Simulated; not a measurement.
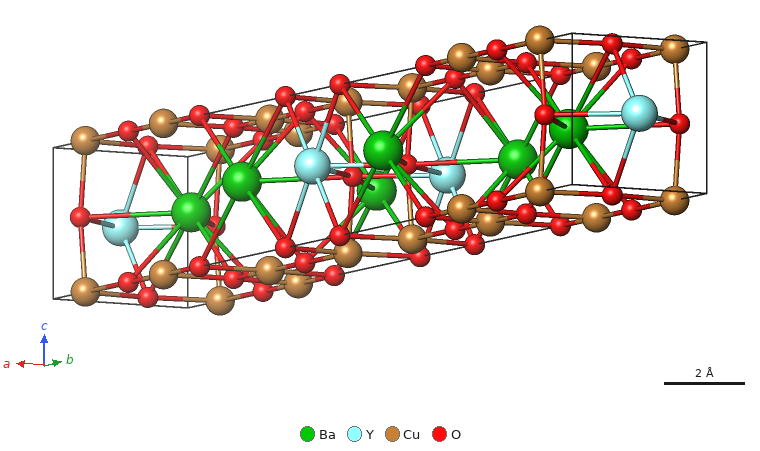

Fig. 1: The structure as given in the input (ball-and-stick view of the cell 2 times as large as that of the calculation, set on its symmetry axes, seen at an oblique angle).

## Field-gradient calculation of Ba$_{2}$YCu$_{4}$O$_{8}$

System: Ba$_{2}$YCu$_{4}$O$_{8}$ (Cmmm, 15 atoms in the cell).
Method: DFT, LDA, plane-wave PAW, default files, scalar-relativistic, no spin polarisation.

It belongs to a series of runs on one base structure; here: functional LDA at the relaxed positions.

Output
```
basis.fft_grid_basis auto: the FFT boxes are laid along the combinations [[1, 1, 0], [0, 1, 0], [0, 0, 1]] of the cell's own vectors, 3.868, 13.712 and 3.834 Å long. The dense box has 27×96×27 points. Along the cell's own vectors, as sized, it would have 96×96×27, 3.56 times as many. Of the 8 symmetry operations that the crystal satisfies within crystal.symmetry.tolerance (time reversal apart; of a slab, those that keep its plane) the dense box along the cell's own vectors carries 8, and the one as laid loses 4 of those. basis.fft_grid_basis: typed keeps the cell's own vectors: state it where this run's energies or levels are differenced outside the engine with another run's, or held beside a run that keeps those vectors.
Y, Ba: output.efg is read without spin–orbit coupling, which moves field gradients at and beside such atoms by some per cent and up to a factor of two; PAW files take it under magnetization.noncollinear and magnetization.spin_orbit
Engine: dft, x86_64-unknown-linux-gnu
Pseudopotentials: kind: paw
Pseudopotential: Ba, paw, valence charge 10, recommended cutoff 420 eV (normal), Ba.paw
Pseudopotential: Y, paw, valence charge 11, recommended cutoff 420 eV (normal), Y.paw
Pseudopotential: Cu, paw, valence charge 19, recommended cutoff 420 eV (normal), Cu.paw
Pseudopotential: O, paw, valence charge 6, recommended cutoff 420 eV (normal), O.paw
Functional definition: SPW92
  exchange = slater_x
  correlation = pw_c
Crystal: 15 atoms, lattice volume = 201.316 Å³
Basis set: ecut = 420 eV, 3967 PW (Γ), FFT grids on a1+a2, a2, a3
Bands: 93, of which v1, the nominal top of the filled ones, is band 78 counted from 1 (77 counted from 0)
Symmetry: 8 space group operations
Space group: Cmmm (ITA 65), of the structure as read, at distance tolerance 5.9e-5 Å
k-points: 301 of 1728
Non-local potential: Ba, projectors of the file, l = 0: 3, l = 1: 2, l = 2: 2, l = 3: 2
Non-local potential: Y, projectors of the file, l = 0: 3, l = 1: 2, l = 2: 2, l = 3: 1
Non-local potential: Cu, projectors of the file, l = 0: 3, l = 1: 2, l = 2: 3, l = 3: 1
Non-local potential: O, projectors of the file, l = 0: 2, l = 1: 2, l = 2: 1
PAW form: soft (Blöchl's): semilocal exchange-correlation on the pseudo side does not see the compensation charge
PAW frozen core: Ba, regenerated for the run's functional, and the local potential with it (the file was generated under x = pbe(κ = 0.804, μ = 0.2195149727645171), c = pbe(β = 0.06672455060314922))
PAW frozen core: Y, regenerated for the run's functional, and the local potential with it (the file was generated under x = pbe(κ = 0.804, μ = 0.2195149727645171), c = pbe(β = 0.06672455060314922))
PAW frozen core: Cu, regenerated for the run's functional, and the local potential with it (the file was generated under x = pbe(κ = 0.804, μ = 0.2195149727645171), c = pbe(β = 0.06672455060314922))
PAW frozen core: O, regenerated for the run's functional, and the local potential with it (the file was generated under x = pbe(κ = 0.804, μ = 0.2195149727645171), c = pbe(β = 0.06672455060314922))
PAW one-centre angular grid: Ba, 194 points (default); XC on 64 Gauss nodes
PAW one-centre angular grid: Y, 590 points (default); XC on 64 Gauss nodes
PAW one-centre angular grid: Cu, 590 points (default); XC on 64 Gauss nodes
PAW one-centre angular grid: O, 110 points (default); XC on 64 Gauss nodes
Initial density: superposition of atomic densities (neutral atoms: chi_scale 0, normalization atom), corrected by the library's trained network
Initial wavefunctions: pseudopotential atomic-orbital guess
Functional: x = slater, c = lda
SCF iter   1: F=—  HF=-45975.996233 eV  |F-HF|=—  |Δ(HF+E_count)|=         —  Δρ=1.77e-2  dr2=5.10e-1  ethr=1.77e-3  ⟨swp⟩=5.2  Hψ=114611  notcnv=0  defer=1144
preconditioner: auto → LDOS  [metal: Δε(μ)=0.002 eV  Ē_g=12.102 eV  σ=0.050 eV  W_gap=0.01  n_scr=68 (ndim 8)  ℏωp=28.8 eV  f_vac=0.055  D(μ)=3.31/eV (n_scr^D=16)  β→1.0]
SCF iter   2: F=—  HF=-45976.248588 eV  |F-HF|=—  |Δ(HF+E_count)|=   2.52e-1  Δρ=3.06e-2  dr2=1.25e0  ethr=3.29e-4  ⟨swp⟩=3.0  Hψ=59689  notcnv=0  defer=2448  recentre
SCF iter   3: F=—  HF=-45975.862564 eV  |F-HF|=—  |Δ(HF+E_count)|=   3.86e-1  Δρ=3.34e-3  dr2=1.48e-2  ethr=3.29e-4  ⟨swp⟩=3.0  Hψ=52927  notcnv=0  defer=2448
SCF iter   4: F=—  HF=-45975.858386 eV  |F-HF|=—  |Δ(HF+E_count)|=   4.18e-3  Δρ=1.67e-3  dr2=5.07e-3  ethr=9.54e-6  ⟨swp⟩=3.0  Hψ=57265  notcnv=0  defer=2439
SCF iter   5: F=—  HF=-45975.857765 eV  |F-HF|=—  |Δ(HF+E_count)|=   6.20e-4  Δρ=2.63e-4  dr2=6.44e-5  ethr=3.27e-6  ⟨swp⟩=2.0  Hψ=47318  notcnv=0  defer=2439
SCF iter   6: F=—  HF=-45975.857748 eV  |F-HF|=—  |Δ(HF+E_count)|=   1.78e-5  Δρ=1.03e-4  dr2=1.60e-5  ethr=4.16e-8  ⟨swp⟩=2.9  Hψ=51673  notcnv=0  defer=2439
SCF iter   7: F=—  HF=-45975.857747 eV  |F-HF|=—  |Δ(HF+E_count)|=   5.65e-7  Δρ=3.57e-5  dr2=1.32e-6  ethr=1.03e-8  ⟨swp⟩=2.2  Hψ=46715  notcnv=0  defer=2439
SCF iter   8: F=—  HF=-45975.857747 eV  |F-HF|=—  |Δ(HF+E_count)|=   1.40e-7  Δρ=1.65e-5  dr2=3.22e-7  ethr=8.49e-10  ⟨swp⟩=2.0  Hψ=43496  notcnv=0  defer=2439
SCF iter   9: F=-45975.857747 eV  HF=-45975.857747 eV  |F-HF|=1.93e-8  |Δ(HF+E_count)|=   4.19e-9  Δρ=4.46e-6  dr2=2.13e-8  ethr=6.45e-11  ⟨swp⟩=12.4  Hψ=142940  notcnv=0
SCF 1 converged in 9 iterations: F = -45975.857747 eV  dr2 = 2.13e-8
  greatest PAW one-centre occupation: 1.000 electrons in one spin orbital (limit 2), on the Cu atom at site 6 (counted from 0), in its partial waves of l = 0
SCF converged after 9 iterations
Free energy (F): -45975.857747 eV
Harris-Foulkes:  -45975.857747 eV  (|F-HF|=1.93e-8)
Internal energy: -45975.829082 eV  (E = F + TS)
E sigma→0 (E₀):  -45975.843415 eV
Entropy (-TS):   -0.028665 eV (-1.911 meV/atom)
Fermi energy:    9.918533 eV
--- Per-component energies (eV) ---
  E_band       = -1976.860704
  E_kinetic    = 3223.358629
  E_local      = -26616.868981  (includes V_loc(G=0)·N_el)
  E_nonlocal   = 2138.385587
  E_hartree    = 11577.801977
  E_xc         = -1442.914627
  E_vxc        = -1679.592071  (∫ρ·V_xc dr)
  E_paw        = -20368.732483  (= ΣΔE_a)
  E_vpaw       = -2197.781038  (= ΣTr[D̂ρ^β])
  E_aug_tail   = 0.020862  (compensation charges beyond the density's cutoff)
  E_ewald      = -14490.348676
  E_core_change = 3.468629  (= ΣΔE_core)
  E_smearing   = -0.028665  (= −TS)
  E_closure    = 0.000000  (closes the sum)
  Σ components = -45975.857747   (vs F -45975.857747, Δ=0.00e0)
--- Forces (eV/Å), atoms counted from 1 ---
  atom   1  Ba     0.00000000    -0.08713337     0.00000000
  atom   2  Ba     0.00000000     0.08713337     0.00000000
  atom   3  Y      0.00000000     0.00000000     0.00000000
  atom   4  Cu     0.00000000    -0.03352986     0.00000000
  atom   5  Cu     0.00000000     0.03352986     0.00000000
  atom   6  Cu     0.00000000     0.03798833     0.00000000
  atom   7  Cu     0.00000000    -0.03798833     0.00000000
  atom   8  O      0.00000000     0.30426815     0.00000000
  atom   9  O      0.00000000    -0.30426815     0.00000000
  atom  10  O      0.00000000    -0.03956689     0.00000000
  atom  11  O      0.00000000     0.03956689     0.00000000
  atom  12  O      0.00000000    -0.04560511     0.00000000
  atom  13  O      0.00000000     0.04560511     0.00000000
  atom  14  O      0.00000000     0.33580749     0.00000000
  atom  15  O      0.00000000    -0.33580749     0.00000000
  max |Σ_I F_I| component: 0.00e0 eV/Å
--- Stress (GPa, compression-positive) ---
       -8.579846       0.000000       0.000000
        0.000000      -7.974873       0.000000
        0.000000       0.000000      -6.055123
  P = ⅓ Tr σ = -7.5366 GPa (-75.366 kbar)
--- PAW observables at the nuclei: V_zz in 10²¹ V/m², potentials from the cell's mean, atoms counted from 1 ---
  atom   1  Ba V_zz =   +10.375943   η = 0.5531   by run symmetry: allowed   C_q = +59.2099 MHz
            electrostatic potential = -9626.419337 V   contact ρ = 2057492.049872 e/Å³
  atom   2  Ba V_zz =   +10.375943   η = 0.5531   by run symmetry: allowed   C_q = +59.2099 MHz
            electrostatic potential = -9626.419337 V   contact ρ = 2057492.049872 e/Å³
  atom   3  Y  V_zz =    -2.022174   η = 0.6503   by run symmetry: allowed
            electrostatic potential = -5717.233074 V   contact ρ = 441924.440008 e/Å³
  atom   4  Cu V_zz =    +5.741027   η = 0.9549   by run symmetry: allowed   C_q = -30.5398 MHz
            electrostatic potential = -3756.400754 V   contact ρ = 146777.369611 e/Å³
  atom   5  Cu V_zz =    +5.741027   η = 0.9549   by run symmetry: allowed   C_q = -30.5398 MHz
            electrostatic potential = -3756.400754 V   contact ρ = 146777.369611 e/Å³
  atom   6  Cu V_zz =    -5.389385   η = 0.1485   by run symmetry: allowed   C_q = +28.6692 MHz
            electrostatic potential = -3756.554691 V   contact ρ = 146770.241798 e/Å³
  atom   7  Cu V_zz =    -5.389385   η = 0.1485   by run symmetry: allowed   C_q = +28.6692 MHz
            electrostatic potential = -3756.554691 V   contact ρ = 146770.241798 e/Å³
  atom   8  O  V_zz =   +11.872444   η = 0.1596   by run symmetry: allowed   C_q = -7.3434 MHz
            electrostatic potential = -626.303742 V   contact ρ = 2125.945598 e/Å³
  atom   9  O  V_zz =   +11.872444   η = 0.1596   by run symmetry: allowed   C_q = -7.3434 MHz
            electrostatic potential = -626.303742 V   contact ρ = 2125.945598 e/Å³
  atom  10  O  V_zz =   +12.103575   η = 0.2091   by run symmetry: allowed   C_q = -7.4863 MHz
            electrostatic potential = -625.632295 V   contact ρ = 2125.422771 e/Å³
  atom  11  O  V_zz =   +12.103575   η = 0.2091   by run symmetry: allowed   C_q = -7.4863 MHz
            electrostatic potential = -625.632295 V   contact ρ = 2125.422771 e/Å³
  atom  12  O  V_zz =   +12.112897   η = 0.1875   by run symmetry: allowed   C_q = -7.4921 MHz
            electrostatic potential = -625.688961 V   contact ρ = 2125.463322 e/Å³
  atom  13  O  V_zz =   +12.112897   η = 0.1875   by run symmetry: allowed   C_q = -7.4921 MHz
            electrostatic potential = -625.688961 V   contact ρ = 2125.463322 e/Å³
  atom  14  O  V_zz =   +11.025808   η = 0.9794   by run symmetry: allowed   C_q = -6.8197 MHz
            electrostatic potential = -625.176038 V   contact ρ = 2126.713694 e/Å³
  atom  15  O  V_zz =   +11.025808   η = 0.9794   by run symmetry: allowed   C_q = -6.8197 MHz
            electrostatic potential = -625.176038 V   contact ρ = 2126.713694 e/Å³
--- Band table (eV; the first three rows and the last of 301) ---
  k-point 0: bands = ["-101.9003", "-101.8990", "-101.7164", "-101.7164", "-59.9373", "-59.9274", "-59.8955", "-59.8869", "-59.7063", "-59.7063", "-59.6594", "-59.6594", "-59.2901", "-59.2886", "-59.2236", "-59.2229", "-30.8642", "-15.7568", "-15.7561", "-11.4791", "-10.9288", "-10.9173", "-8.3173", "-8.1810", "-7.3421", "-7.1847", "-6.9522", "-6.6682", "-6.4377", "-6.3991", "-1.0003", "-0.9519", "-0.7049", "-0.7024", "-0.6318", "-0.6294", "4.5051", "4.5937", "4.9272", "4.9297", "4.9382", "5.1691", "5.2437", "5.2654", "5.8507", "6.1541", "6.3186", "6.3789", "6.7853", "6.8505", "7.0080", "7.2128", "7.2136", "7.2574", "7.2958", "7.3650", "7.3844", "7.4125", "7.4728", "7.4820", "7.5048", "7.5961", "7.5963", "7.6429", "7.6500", "8.0524", "8.1814", "8.2856", "8.3525", "8.4539", "8.4592", "8.5035", "8.5657", "8.8164", "9.2644", "9.2683", "9.3117", "9.3652", "9.3674", "9.4178", "12.5189", "13.2595", "13.2624", "13.6647", "14.4284", "15.1070", "15.2243", "15.4271", "15.9572", "16.6534", "16.7851", "16.8612", "16.9034"]
  k-point 1: bands = ["-101.9003", "-101.8990", "-101.7164", "-101.7164", "-59.9373", "-59.9274", "-59.8955", "-59.8869", "-59.7063", "-59.7063", "-59.6594", "-59.6594", "-59.2901", "-59.2886", "-59.2236", "-59.2229", "-30.8632", "-15.7479", "-15.7472", "-11.4631", "-10.9674", "-10.9273", "-8.3125", "-8.1317", "-7.3422", "-7.1872", "-6.9368", "-6.6910", "-6.4580", "-6.4213", "-1.0028", "-0.9598", "-0.6883", "-0.6859", "-0.6317", "-0.6259", "4.5089", "4.6104", "4.8263", "4.9487", "4.9784", "5.0310", "5.2694", "5.2709", "5.8357", "6.1628", "6.2854", "6.3612", "6.7013", "6.8196", "6.9436", "7.0884", "7.0978", "7.1950", "7.2604", "7.3266", "7.3781", "7.4744", "7.5104", "7.5835", "7.5971", "7.6128", "7.6239", "7.6691", "7.6847", "7.9122", "8.1393", "8.2083", "8.2977", "8.3731", "8.4996", "8.5798", "8.6934", "8.9752", "9.2362", "9.2658", "9.2669", "9.3426", "9.3759", "9.4052", "12.6682", "13.3122", "13.3719", "13.8108", "14.5404", "15.0895", "15.3322", "15.5020", "16.0948", "16.6575", "16.7637", "16.9087", "16.9663"]
  k-point 2: bands = ["-101.9003", "-101.8990", "-101.7164", "-101.7164", "-59.9373", "-59.9274", "-59.8955", "-59.8869", "-59.7064", "-59.7063", "-59.6594", "-59.6594", "-59.2901", "-59.2886", "-59.2236", "-59.2229", "-30.8604", "-15.7235", "-15.7228", "-11.4185", "-11.0959", "-10.9235", "-8.3078", "-7.9947", "-7.3457", "-7.2044", "-6.9003", "-6.7421", "-6.5109", "-6.4788", "-1.0077", "-0.9760", "-0.6422", "-0.6398", "-0.6381", "-0.6135", "4.5191", "4.6355", "4.6628", "4.7500", "4.9472", "5.0122", "5.2883", "5.3163", "5.7592", "6.1560", "6.2022", "6.3074", "6.5031", "6.7216", "6.8433", "6.8524", "6.8962", "7.1627", "7.2386", "7.3412", "7.3630", "7.4340", "7.4828", "7.4947", "7.5954", "7.6600", "7.6937", "7.7329", "7.7422", "7.8784", "8.1317", "8.2503", "8.2861", "8.3282", "8.5668", "8.6163", "8.8816", "9.0273", "9.1491", "9.1572", "9.2478", "9.2710", "9.4176", "9.5536", "13.0608", "13.4492", "13.6828", "14.2243", "14.8340", "15.0437", "15.4100", "15.9137", "16.4657", "16.6789", "16.6837", "16.8339", "16.9424"]
  k-point 300: bands = ["-101.9003", "-101.8990", "-101.7164", "-101.7164", "-59.9373", "-59.9274", "-59.8955", "-59.8869", "-59.7065", "-59.7065", "-59.6594", "-59.6594", "-59.2902", "-59.2887", "-59.2236", "-59.2229", "-30.8492", "-15.6201", "-15.6190", "-11.5343", "-11.2175", "-10.9075", "-8.3203", "-7.4526", "-7.4295", "-7.4077", "-6.9338", "-6.7597", "-6.6847", "-6.6031", "-0.9958", "-0.9823", "-0.6667", "-0.6140", "-0.4397", "-0.4380", "3.8045", "3.9855", "4.5595", "4.7207", "4.8054", "5.2718", "5.4464", "5.4691", "5.5514", "5.7471", "5.9293", "6.0069", "6.0630", "6.0673", "6.3302", "6.3963", "6.4662", "6.6409", "7.0926", "7.0986", "7.3070", "7.3432", "7.4410", "7.5534", "7.5618", "7.7524", "7.7731", "7.7823", "7.7838", "7.9147", "8.4366", "8.5246", "8.5476", "8.5885", "8.7358", "8.7431", "8.7892", "8.9524", "9.0414", "9.0631", "9.2548", "9.3647", "9.3884", "9.9011", "14.2543", "14.3717", "14.8848", "15.0088", "15.6847", "16.0704", "16.3165", "16.4165", "16.4293", "16.6380", "16.9376", "16.9968", "17.1394"]
--- Löwdin populations: 15 sites ---
  site symbol       q [e]
     0     Ba      8.2621
     1     Ba      8.2621
     2      Y     10.0377
     3     Cu     17.9548
     4     Cu     17.9548
     5     Cu     17.9180
     6     Cu     17.9180
     7      O      7.1082
     8      O      7.1082
     9      O      6.8411
    10      O      6.8411
    11      O      6.8410
    12      O      6.8410
    13      O      6.9260
    14      O      6.9260
  spilling = 0.008128 (of n_electrons = 155.000000)
```

File populations.tsv
```
# site	symbol	l	j	q
# orbitals = lowdin
# n_electrons = 155.000000
# spilling = 0.008128
0	Ba	0_5S	-	1.936234
0	Ba	0_6S	-	0.374239
0	Ba	1_5P	-	5.951615
1	Ba	0_5S	-	1.936234
1	Ba	0_6S	-	0.374239
1	Ba	1_5P	-	5.951615
2	Y	0_4S	-	1.969592
2	Y	0_5S	-	0.408626
2	Y	1_4P	-	5.984738
2	Y	2_4D	-	1.674705
3	Cu	0_3S	-	1.996092
3	Cu	0_4S	-	0.608999
3	Cu	1_3P	-	5.998242
3	Cu	2_3D	-	9.351502
4	Cu	0_3S	-	1.996092
4	Cu	0_4S	-	0.608999
4	Cu	1_3P	-	5.998242
4	Cu	2_3D	-	9.351502
5	Cu	0_3S	-	1.994085
5	Cu	0_4S	-	0.541783
5	Cu	1_3P	-	5.997086
5	Cu	2_3D	-	9.385049
6	Cu	0_3S	-	1.994085
6	Cu	0_4S	-	0.541783
6	Cu	1_3P	-	5.997086
6	Cu	2_3D	-	9.385049
7	O	0_2S	-	1.866862
7	O	1_2P	-	5.241385
8	O	0_2S	-	1.866862
8	O	1_2P	-	5.241385
9	O	0_2S	-	1.782221
9	O	1_2P	-	5.058886
10	O	0_2S	-	1.782221
10	O	1_2P	-	5.058886
11	O	0_2S	-	1.782100
11	O	1_2P	-	5.058900
12	O	0_2S	-	1.782100
12	O	1_2P	-	5.058900
13	O	0_2S	-	1.849639
13	O	1_2P	-	5.076314
14	O	0_2S	-	1.849639
14	O	1_2P	-	5.076314
```

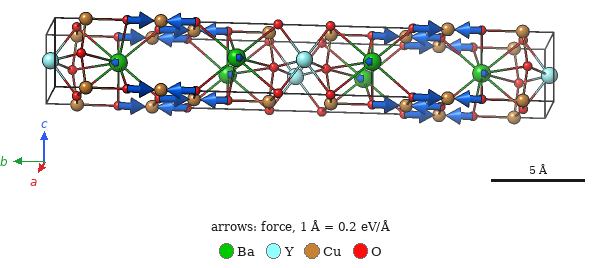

Fig. 2: Forces on the atoms as blue arrows (ball-and-stick view of the cell 2 times as large as that of the calculation, set on its symmetry axes, seen at an oblique angle). The largest act on O14, O15 (0.34 eV/Å); O8, O9 (0.30 eV/Å). Atoms are counted from 1 in the order of the input and aren't labelled in the picture. The geometry is not a stationary point of this energy.

This output came from the following input.

The input
```yaml
crystal:
  lattice:
    - [1.934, -13.575, 0.0]
    - [1.934, 13.575, 0.0]
    - [0.0, 0.0, 3.834]
  atoms:
    - { symbol: Ba, position: [0.363902659, 0.636097341, 0.5] }
    - { symbol: Ba, position: [0.636097341, 0.363902659, 0.5] }
    - { symbol: "Y", position: [0.5, 0.5, 0.5] }
    - { symbol: Cu, position: [0.7874039775, 0.2125960225, 0.0] }
    - { symbol: Cu, position: [0.2125960225, 0.7874039775, 0.0] }
    - { symbol: Cu, position: [0.9379771876, 0.0620228124, 0.0] }
    - { symbol: Cu, position: [0.0620228124, 0.9379771876, 0.0] }
    - { symbol: O, position: [0.8552172791, 0.1447827209, 0.0] }
    - { symbol: O, position: [0.1447827209, 0.8552172791, 0.0] }
    - { symbol: O, position: [0.9475817659, 0.0524182341, 0.5] }
    - { symbol: O, position: [0.0524182341, 0.9475817659, 0.5] }
    - { symbol: O, position: [0.447540963, 0.552459037, 0.0] }
    - { symbol: O, position: [0.552459037, 0.447540963, 0.0] }
    - { symbol: O, position: [0.2821109509, 0.7178890491, 0.0] }
    - { symbol: O, position: [0.7178890491, 0.2821109509, 0.0] }
kpoints:
  mp_grid: { grid: [12, 12, 12] }
scf:
  occupations: { method: fermi_dirac, width: 0.05 }
hamiltonian:
  xc: lda
  pseudopotentials: { kind: paw }
output:
  forces: true
  stress: true
  populations: true
  efg:
    quadrupole_moments_barn: { Ba: 0.236, Cu: -0.22, O: -0.02558 }
    contact_densities: true
```

Command:
```bash
dft run input.yaml --threads 4 --pin off --max-ram 10240MiB --backend cpu --events-out ev --progress --plain --runs-dir out
```

Key numbers

| quantity | value |
| --- | --- |
| outcome | converged |
| space group (tolerance 0.01 Å) | Cmmm (65) |
| electrons treated | 155 |
| free energy | −45975.8577 eV |
| Fermi energy | 9.919 eV |
| pressure | −7.54 GPa |
| field gradient V_zz (10²¹ V/m²) | Ba 10.38, Ba 10.38, Y −2.02, Cu 5.74, Cu 5.74, Cu −5.39, Cu −5.39, O 11.87 (the first 8 of 15 sites) |
| largest force (length of the vector) | 0.336 eV/Å |
| hardware | 4 threads of Intel Xeon (Granite Rapids), 64 GiB of memory available, shared host |
| wall time | 90 s (CPU time 5.8 min) |
| peak memory | 3.4 GiB |

Warnings of the run: the field gradients leave out spin–orbit coupling. The run has no spin polarisation, so a magnetic state may lie lower. The cell is under a tension of 7.5 GPa at this level, so it is not at its equilibrium volume.
